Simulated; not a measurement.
## Single-point calculation of Si

Si (slab, 4 atoms in the cell), computed with DFT PBE+D3(BJ), scalar-relativistic, plane waves, PAW, PAW set soft_1, no spin polarisation.

The structure derives from an entry of the Crystallography Open Database. Figures and captions count atoms from 1; the log counts them from 0 in places.

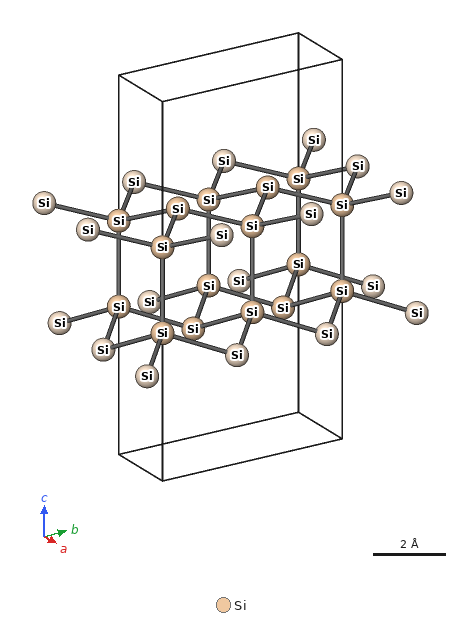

Figure 1. The structure as given in the input (ball-and-stick view of the 1 × 2 repeat of the cell, with the vacuum cut short, seen slightly off an axis; neighbours outside the cell are drawn fainter). An atom can appear more than once, as a periodic image. Near neighbours in the periodic cell (some may lie outside the picture): Si has 3 Si at 2.31 to 2.35 Å; Si has 4 Si at 2.31 to 2.47 Å.

The input:
```yaml
crystal:
  lattice:
    - [3.8333442603, 0.0, 0.0]
    - [-1.9166721302, 3.3197735109, 0.0]
    - [0.0, 0.0, 20.9083834853]
  atoms:
    - { symbol: Si, position: [0.3333333333, 0.6666666667, 0.1913108205] }
    - { symbol: Si, position: [0.0, 0.0, 0.2287349533] }
    - { symbol: Si, position: [0.0, 0.0, 0.3468742271] }
    - { symbol: Si, position: [0.6666666667, 0.3333333333, 0.3782398334] }
basis:
  ecutwfc: 420
kpoints:
  mp_grid: { grid: [9, 9, 1] }
hamiltonian:
  xc: pbe
  pseudopotentials: { kind: paw, paw: { folder: soft_1 } }
  dispersion: d3bj
scf:
  occupations: { method: gaussian, width: 0.05 }
output:
  forces: true
  eigenvalues: true
efield:
  axis: 3
  dipole_correction: true
  ramp_width: 0.04
```

Run on 1 thread of Arm Neoverse V1, 24 GiB of memory available, shared host.

Launched with:
```bash
dft run input.yaml --threads 1 --pin off --max-ram 3072MiB --backend cpu --events-out ev --progress --plain --runs-dir out
```

Log:
```
Engine: dft, aarch64-unknown-linux-gnu
Pseudopotentials: kind: paw
Pseudopotential: Si, paw, valence charge 4, recommended cutoff 420 eV (normal), [file]
Functional definition: PBE
  parameter kappa = 0.804
  parameter beta = 0.06672455060314922
  exchange = pbe_x(kappa = kappa, mu = beta*pi^2/3)
  correlation = pbe_c(beta = beta)
Crystal: 4 atoms, lattice volume = 266.077 Å³
Basis set: ecut = 420 eV, 5193 PW (Γ), exchange–correlation on 54×54×288 points (8 copies of the dense FFT grid, shifted against one another)
Bands: 12, of which v1, the nominal top of the filled ones, is band 8 counted from 1 (7 counted from 0)
Symmetry: 6 space group operations
Space group: P3m1 (ITA 156), of the structure as read, at distance tolerance 6.4e-5 Å
k-points: 12 of 81 (time reversal used)
Non-local potential: Si, projectors of the file, l = 0: 2, l = 1: 2, l = 2: 1
PAW form: soft (Blöchl's): semilocal exchange-correlation on the pseudo side does not see the compensation charge
PAW one-centre angular grid: Si, 110 points (default); XC on 64 Gauss nodes
Initial density: superposition of atomic densities (neutral atoms: chi_scale 0, normalization atom)
Initial wavefunctions: pseudopotential atomic-orbital guess
Functional: x = pbe(κ = 0.804, μ = 0.2195149727645171), c = pbe(β = 0.06672455060314922)
SCF iter   1: F=—  HF=-2542.702816 eV  |F-HF|=—  |Δ(HF+E_count)|=         —  Δρ=2.37e-2  dr2=1.98e0  ethr=3.10e-3  p=-0.000 e·Å  D=-4.61e-8 V/Å  ΔV_dip=0.00 eV  dr2_dipole=2.00e-2  V_vac-E_F(+/−)=6.25/6.25 eV  ⟨swp⟩=10.3  Hψ=1455  notcnv=0
efield: sawtooth ramp at fractional position 0.7648 (placed from the atoms, in the widest stretch of the axis that holds none; the zero of the levels goes with the place), width 0.0400; the density the first Hamiltonian is built on has a dipole p = -0.000 e·Å; the dipole correction subtracts the counter field D = -4.61e-8 V/Å, which shifts the + side's vacuum level by +0.00 eV against the − side's; the planar-averaged density in the ramp window peaks in size at 1.0e-7 e/Å³
preconditioner: auto → LDOS  [insulator: Δε(μ)=0.295 eV  Ē_g=7.405 eV  σ=0.050 eV  W_gap=0.74  n_scr=10 (ndim 8)  ℏωp=9.1 eV  f_vac=0.580  D(μ)=1.93/eV (n_scr^D=6)  ε∞_Penn≈2.5  β→1.0]
SCF iter   2: F=—  HF=-2542.195459 eV  |F-HF|=—  |Δ(HF+E_count)|=   5.07e-1  Δρ=5.85e-3  dr2=1.29e-1  ethr=3.10e-3  p=0.016 e·Å  D=1.10e-2 V/Å  ΔV_dip=-0.23 eV  dr2_dipole=1.03e-2  V_vac-E_F(+/−)=4.93/5.16 eV  ⟨swp⟩=3.0  Hψ=440  notcnv=0
SCF iter   3: F=—  HF=-2542.193537 eV  |F-HF|=—  |Δ(HF+E_count)|=   1.92e-3  Δρ=1.66e-3  dr2=1.97e-2  ethr=8.08e-4  p=0.011 e·Å  D=7.24e-3 V/Å  ΔV_dip=-0.15 eV  dr2_dipole=4.39e-4  V_vac-E_F(+/−)=4.93/5.08 eV  ⟨swp⟩=3.1  Hψ=317  notcnv=0
SCF iter   4: F=—  HF=-2542.188735 eV  |F-HF|=—  |Δ(HF+E_count)|=   4.80e-3  Δρ=3.85e-4  dr2=1.89e-3  ethr=1.23e-4  p=0.010 e·Å  D=6.84e-3 V/Å  ΔV_dip=-0.14 eV  dr2_dipole=9.16e-6  V_vac-E_F(+/−)=4.89/5.03 eV  ⟨swp⟩=3.3  Hψ=330  notcnv=0
SCF iter   5: F=—  HF=-2542.188667 eV  |F-HF|=—  |Δ(HF+E_count)|=   6.85e-5  Δρ=1.52e-4  dr2=1.56e-4  ethr=1.18e-5  p=0.010 e·Å  D=6.66e-3 V/Å  ΔV_dip=-0.14 eV  dr2_dipole=2.70e-5  V_vac-E_F(+/−)=4.83/4.97 eV  ⟨swp⟩=2.0  Hψ=205  notcnv=0
SCF iter   6: F=—  HF=-2542.188701 eV  |F-HF|=—  |Δ(HF+E_count)|=   3.42e-5  Δρ=5.42e-5  dr2=1.93e-5  ethr=9.77e-7  p=0.009 e·Å  D=6.07e-3 V/Å  ΔV_dip=-0.13 eV  dr2_dipole=2.81e-6  V_vac-E_F(+/−)=4.82/4.94 eV  ⟨swp⟩=2.6  Hψ=242  notcnv=0
SCF iter   7: F=—  HF=-2542.188676 eV  |F-HF|=—  |Δ(HF+E_count)|=   2.54e-5  Δρ=1.70e-5  dr2=2.08e-6  ethr=1.21e-7  p=0.009 e·Å  D=5.99e-3 V/Å  ΔV_dip=-0.13 eV  dr2_dipole=2.45e-7  V_vac-E_F(+/−)=4.81/4.94 eV  ⟨swp⟩=1.7  Hψ=188  notcnv=0
SCF iter   8: F=-2542.188676 eV  HF=-2542.188676 eV  |F-HF|=9.66e-9  |Δ(HF+E_count)|=   4.44e-7  Δρ=2.96e-6  dr2=3.87e-8  ethr=6.25e-10  p=0.009 e·Å  D=5.91e-3 V/Å  ΔV_dip=-0.12 eV  dr2_dipole=7.78e-10  V_vac-E_F(+/−)=4.81/4.94 eV  ⟨swp⟩=6.6  Hψ=1035  notcnv=0
SCF 1 converged in 8 iterations: F = -2542.188676 eV  dr2 = 3.87e-8
  greatest PAW one-centre occupation: 0.658 electrons in one spin orbital (limit 2), on the Si atom at site 0 (counted from 0), in its partial waves of l = 0
SCF converged after 8 iterations
Free energy (F): -2542.188676 eV
Harris-Foulkes:  -2542.188676 eV  (|F-HF|=9.66e-9)
Internal energy: -2542.186506 eV  (E = F + TS)
E sigma→0 (E₀):  -2542.187591 eV
Entropy (-TS):   -0.002171 eV (-0.543 meV/atom)
Fermi energy:    -1.579783 eV
Dipole field:    D = 0.005943 V/Å  (p = 0.008739 e·Å, saw-weighted, corrected)
Work function:   Φ+ = 4.8134 eV   Φ− = 4.9377 eV
Levels:          The Fermi level and band energies are counted from a zero that moves with the ramp; work functions are not
--- Per-component energies (eV) ---
  E_band       = -98.880024
  E_kinetic    = 158.025678
  E_local      = -3321.661584  (includes V_loc(G=0)·N_el)
  E_nonlocal   = 91.362127
  E_hartree    = 1583.134689
  E_xc         = -223.216543
  E_vxc        = -187.277513  (∫ρ·V_xc dr)
  E_paw        = -2045.483565  (= ΣΔE_a)
  E_vpaw       = -5.593534  (= ΣTr[D̂ρ^β])
  E_aug_tail   = 0.000160  (compensation charges beyond the density's cutoff)
  E_efield     = 0.000026  (sawtooth field / dipole correction)
  E_vefield    = -0.002959  (∫n·V_field dr)
  E_ewald      = 1216.660517
  E_disp       = -1.008010  (pairwise vdW)
  E_smearing   = -0.002171  (= −TS)
  E_closure    = -0.000000  (closes the sum)
  Σ components = -2542.188676   (vs F -2542.188676, Δ=0.00e0)
--- Forces (eV/Å), atoms counted from 1 ---
  atom   1  Si     0.00000000     0.00000000     0.57193701
  atom   2  Si    -0.00000000     0.00000000    -0.57615421
  atom   3  Si     0.00000000     0.00000000     0.00390321
  atom   4  Si     0.00000000    -0.00000000     0.00019772
  max |Σ_I F_I| component: 1.16e-4 eV/Å
--- Band table (eV; the first three rows and the last of 12) ---
  k-point 0: bands = ["-12.8489", "-11.6839", "-6.5255", "-2.9913", "-2.4081", "-2.4081", "-1.6990", "-1.6990", "-0.2740", "0.8802", "1.3780", "1.7613"]
  k-point 1: bands = ["-12.7041", "-11.5385", "-6.4593", "-3.4412", "-3.0345", "-2.6940", "-2.5288", "-1.9220", "-0.1567", "1.1966", "1.5099", "2.1661"]
  k-point 2: bands = ["-12.2766", "-11.1093", "-6.4870", "-4.9226", "-4.3687", "-3.2241", "-2.4131", "-2.3921", "-0.5428", "0.7510", "1.2000", "3.0261"]
  k-point 11: bands = ["-9.9812", "-9.0376", "-8.6801", "-8.2102", "-5.6832", "-5.3032", "-3.7404", "-1.6238", "-1.5815", "1.6921", "2.4309", "2.4673"]
```

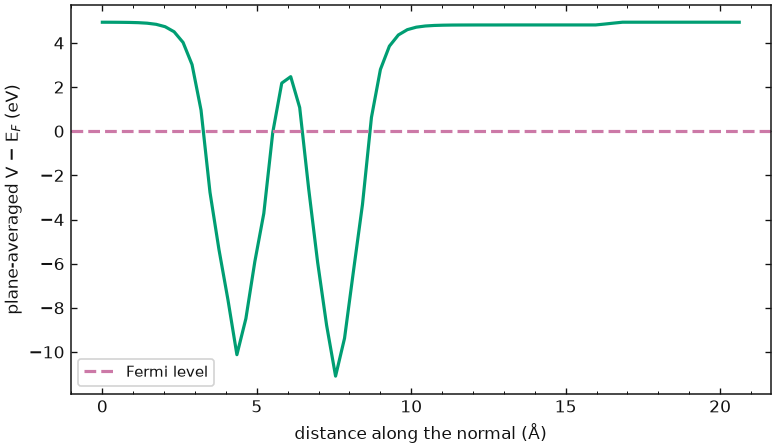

Figure 2. Plane average of the electrostatic potential energy of an electron across the cell, from the Fermi level. The vacuum level lies 4.81 eV above the Fermi level on the upper side and 4.94 eV on the lower.

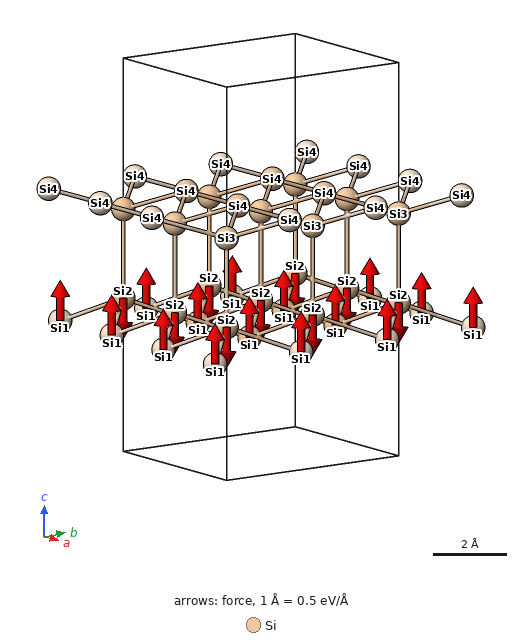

Figure 3. Forces on the atoms as red arrows (ball-and-stick view of the 2 × 2 repeat of the cell, with the vacuum cut short, seen slightly off an axis; neighbours outside the cell are drawn fainter; atoms are numbered from 1 in the order of the input); the smallest are left out. The largest act on Si2 (0.58 eV/Å); Si1 (0.57 eV/Å). The geometry is not a stationary point of this energy.

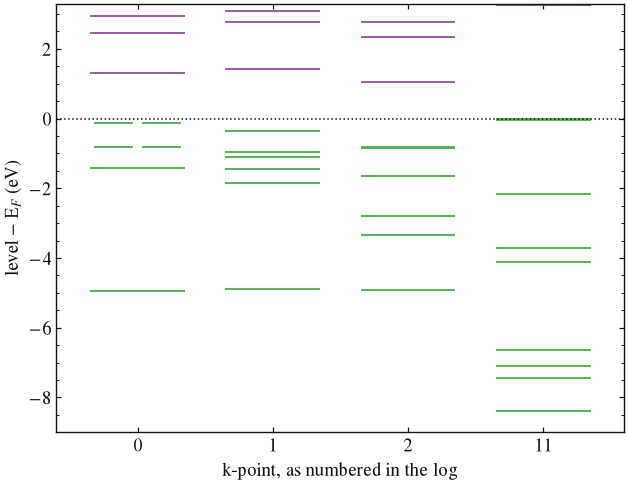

Figure 4. Kohn–Sham levels near the Fermi level (dotted) at the few k-points that the log prints; levels within 0.02 eV of each other stand side by side. The system is metallic on the full mesh.

Summary:

```csv
quantity,value
outcome,converged
electrons treated,16
free energy,−2542.1887 eV
"work function, top face",4.81 eV
"work function, bottom face",4.94 eV
Fermi energy,−1.580 eV
gap on the k-point mesh,"0.04 eV by band count, under the smearing"
work function (upper face),4.81 eV
largest force (length of the vector),0.576 eV/Å
wall time,4 s
peak memory,0.34 GiB
```
